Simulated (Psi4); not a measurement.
**C4H6 (methylenecyclopropane) at TPSSh/def2-SVP**

Aim: the energy change on altering one bond length of C4H6 (methylenecyclopropane) at TPSSh/def2-SVP, from 2 runs. 

The calculation is run with Psi4 1.11.

1 further run of the same task is left out (set aside as unsound or not needed).

**Experimental background.**

From NIST CCCBDB, for the gas: dipole moment 0.4 D.

The runs below are set against these values where they give the same quantity.

### 1 The molecule

C4H6: 10 atoms, total charge 0, spin state singlet. SMILES: `C=C1CC1`. The shape is that of a PBE0-D4/def2-TZVP optimisation.

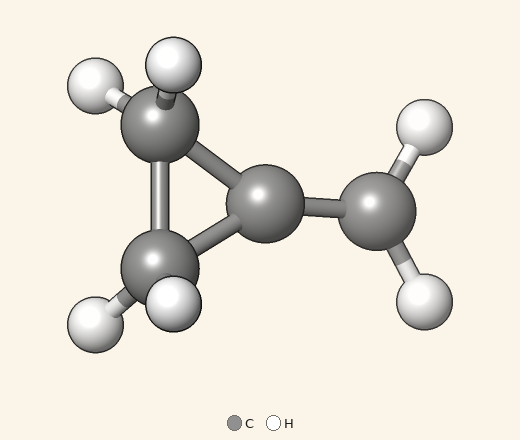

Viewed from a chosen angle; carbon grey, hydrogen white.

### 2 Energy and forces at TPSSh/def2-SVP

job.dat

```
memory 2.2 GB

molecule mol {
  0 1
  C     -1.246550     0.749310    -0.827290
  C     -0.267200     0.160900    -0.177320
  C      0.559730    -1.024530     0.014480
  C      0.756050     0.233700     0.858730
  H     -1.784520     0.237140    -1.617880
  H     -1.546990     1.765000    -0.593050
  H      0.122140    -1.892780     0.496620
  H      1.316520    -1.257730    -0.727620
  H      1.642590     0.831980     0.674530
  H      0.448240     0.197000     1.898790
  symmetry c1
  no_reorient
  no_com
}

set {
  basis                def2-SVP
  puream               true
  e_convergence        1e-09
  d_convergence        1e-08
  scf_type             pk
  dft_radial_points    99
  dft_spherical_points 590
}

result, w = gradient('tpssh', return_wfn=True)
oeprop(w, 'QUADRUPOLE', 'MULLIKEN_CHARGES', 'LOWDIN_CHARGES', title='TPSSH')
print_variables()
```

Launch:

```console
$ psi4 job.dat job.out -n 1
```

job.out:

```text
[...]
  Running in c1 symmetry.
[...]
  Nuclear repulsion =  109.841328026257159
[...]
  Multiplicity = 1
[...]
  Nalpha       = 15
  Nbeta        = 15
[...]
    Number of basis functions: 86
[...]
   @RKS iter   1:  -155.52780874368287   -2.87848e-02   8.81536e-03 ADIIS/DIIS
[...]
   @RKS iter  10:  -155.87036137732815   -8.58336e-12   2.45419e-09 DIIS
[...]
    Orbital Energies [Eh]
    ---------------------
    Doubly Occupied:
       1A    -10.131312     2A    -10.131220     3A    -10.129717
       4A    -10.119245     5A     -0.837910     6A     -0.689690
       7A     -0.584303     8A     -0.511879     9A     -0.462325
      10A     -0.446782    11A     -0.415007    12A     -0.355606
      13A     -0.293957    14A     -0.276710    15A     -0.246313
[...]
  @RKS Final Energy:  -155.87036137732815
   => Energetics <=
    Nuclear Repulsion Energy =            109.8413280262571590
    One-Electron Energy =                -425.2866013324186270
    Two-Electron Energy =                 181.2292543883523024
    DFT Exchange-Correlation Energy =     -21.6543424595189649
    Empirical Dispersion Energy =           0.0000000000000000
    VV10 Nonlocal Energy =                  0.0000000000000000
    Total Energy =                       -155.8703613773281518
[...]
  -Total Gradient:
     Atom            X                  Y                   Z
    ------   -----------------  -----------------  -----------------
       1        0.006982599089    -0.004201033304     0.004622625475
       2       -0.004106407603     0.002500149469    -0.002715244993
       3       -0.001135952174    -0.000153335339    -0.001171171396
       4       -0.000895645591     0.001343703885    -0.000174256271
       5        0.003627938705     0.002777894654     0.004976771132
       6        0.002205411502    -0.006291641953    -0.001100209261
       7        0.002742341302     0.006313686467    -0.002946459190
       8       -0.005073849419     0.002155265090     0.005056163222
       9       -0.006078753447    -0.004301747805     0.000730133478
      10        0.001731742608    -0.000142586147    -0.007278730357
[...]
 Multipole Moments:
 ------------------------------------------------------------------------------------
     Multipole            Electronic (a.u.)      Nuclear  (a.u.)        Total (a.u.)
 ------------------------------------------------------------------------------------
 L = 1.  Multiply by 2.5417464519 to convert [e a0] to [Debye]
 Dipole X            :          1.9788145           -1.8705265            0.1082880
 Dipole Y            :         -1.1931116            1.1279586           -0.0651530
 Dipole Z            :          1.3135073           -1.2415690            0.0719384
 Magnitude           :                                                    0.1454178
 L = 2.  Multiply by 1.3450342976 to convert [e a0^2] to [Debye ang]
 Quadrupole XX       :       -108.6857796           90.2979663          -18.3878133
 Quadrupole XY       :         42.1669658          -42.2407720           -0.0738062
[...]
```

Wall time 79 s (1 thread of Intel Xeon Platinum 8259CL at 2.50GHz (Skylake/Cascade Lake), shared host); peak memory 1.3 GiB.

### 3 The distorted shape: a single-point energy at TPSSh/def2-SVP

job.py

```python
import psi4

psi4.set_memory(2200000000)
psi4.set_num_threads(1)
psi4.set_output_file('c4h6.out', False)

mol = psi4.geometry("""
0 1
C     -2.10759454     1.90814717    -1.83664750
C     -0.25689126     0.79621343    -0.60838221
C      1.30577997    -1.44392461    -0.24593274
C      1.67677100     0.93378549     1.34946854
H     -3.12421050     0.94028615    -3.33064607
H     -2.67534386     3.82752310    -1.39399805
H      0.23081115    -3.57683581     0.93847579
H      2.73590580    -1.88460875    -1.64829849
H      3.35208880     2.06437083     1.00138099
H      1.09509440     0.86443254     3.31489710
units au
symmetry c1
no_reorient
no_com
""")

psi4.set_options({
    'basis': 'def2-SVP',
    'reference': 'rks',
    'puream': True,
    'e_convergence': 1e-09,
    'd_convergence': 1e-08,
    'scf_type': 'pk',
    'dft_radial_points': 99,
    'dft_spherical_points': 590,
})

e_tot, wfn = psi4.energy("tpssh", return_wfn=True)
psi4.oeprop(wfn, "DIPOLE", "QUADRUPOLE", "MULLIKEN_CHARGES", title="TPSSH")
print(f'total energy {e_tot:.8f} hartree = {e_tot * 27.211386:.5f} eV')
```

Launch:

```console
$ python job.py
```

c4h6.out (excerpt; [...] marks lines left out):

```text
[...]
  Running in c1 symmetry.
[...]
  Nuclear repulsion =  108.714692188664486
[...]
  Multiplicity = 1
[...]
  Nalpha       = 15
  Nbeta        = 15
[...]
    Number of basis functions: 86
[...]
   @RKS iter   1:  -155.46279957212238   -5.69753e-02   9.04515e-03 DIIS/ADIIS
[...]
   @RKS iter  12:  -155.83517581327516   -1.56319e-12   1.62551e-09 DIIS
[...]
  @RKS Final Energy:  -155.83517581327516
   => Energetics <=
    Nuclear Repulsion Energy =            108.7146921886644861
    One-Electron Energy =                -423.0281857128949810
    Two-Electron Energy =                 180.0484571066891135
    DFT Exchange-Correlation Energy =     -21.5701393957338006
    Empirical Dispersion Energy =           0.0000000000000000
    VV10 Nonlocal Energy =                  0.0000000000000000
    Total Energy =                       -155.8351758132751570
[...]
 Multipole Moments:
 ------------------------------------------------------------------------------------
     Multipole            Electronic (a.u.)      Nuclear  (a.u.)        Total (a.u.)
 ------------------------------------------------------------------------------------
 L = 1.  Multiply by 2.5417464519 to convert [e a0] to [Debye]
 Dipole X            :         -5.2115618            5.3227368            0.1111750
 Dipole Y            :        -15.3491396           15.4004969            0.0513573
 Dipole Z            :          9.2039371           -9.1671522            0.0367849
 Magnitude           :                                                    0.1278694
 L = 2.  Multiply by 1.3450342976 to convert [e a0^2] to [Debye ang]
 Quadrupole XX       :       -109.3728174           91.0397625          -18.3330549
 Quadrupole XY       :         38.5832408          -38.5677537            0.0154871
[...]
  Mulliken Charges: (a.u.)
   Center  Symbol    Alpha    Beta     Spin     Total
       1     C     3.03315  3.03315  0.00000 -0.06630
       2     C     3.04091  3.04091  0.00000 -0.08183
       3     C     3.07375  3.07375  0.00000 -0.14750
       4     C     3.01326  3.01326  0.00000 -0.02651
       5     H     0.48377  0.48377  0.00000  0.03245
       6     H     0.48450  0.48450  0.00000  0.03100
       7     H     0.46247  0.46247  0.00000  0.07506
       8     H     0.46779  0.46779  0.00000  0.06443
       9     H     0.47119  0.47119  0.00000  0.05762
      10     H     0.46921  0.46921  0.00000  0.06157
[...]
```

The script printed:

```text
total energy -155.83517581 hartree = -4240.49112 eV
```

Run time: 76 s. Hardware: 1 thread of Intel Xeon Platinum 8259CL at 2.50GHz (Skylake/Cascade Lake), shared host; peak memory 1.3 GiB.

### 4 Summary of results

At TPSSh/def2-SVP:

```
                                                         quantity          value
                                        first shape: total energy  -155.87036 Eh
                                       first shape: dipole moment         0.37 D
                                         first shape: HOMO energy       -6.70 eV
                                         first shape: LUMO energy       -0.12 eV
                                       first shape: HOMO–LUMO gap        6.59 eV
                            first shape: largest force on an atom     0.482 eV/Å
                                    distorted shape: total energy  -155.83518 Eh
                                   distorted shape: dipole moment         0.33 D
                                     distorted shape: HOMO energy       -6.74 eV
                                     distorted shape: LUMO energy       -0.57 eV
                                   distorted shape: HOMO–LUMO gap        6.16 eV
energy change with the C3–H7 bond stretched from 1.085 to 1.411 Å       0.957 eV
```

With the C3–H7 bond stretched from 1.085 to 1.411 Å the energy rises by 0.96 eV (22.1 kcal/mol). The first shape isn't relaxed at this level, so the change isn't measured from a minimum. The largest force (first shape) is 0.48 eV/Å: the shape isn't a stationary point for this species at this level. Mulliken charges (first shape) run from -0.10 on C2 to +0.06 on H7. Experiment gives 0.40 D for the dipole moment (NIST CCCBDB), so the computed value is 0.03 D (8 %) too low.
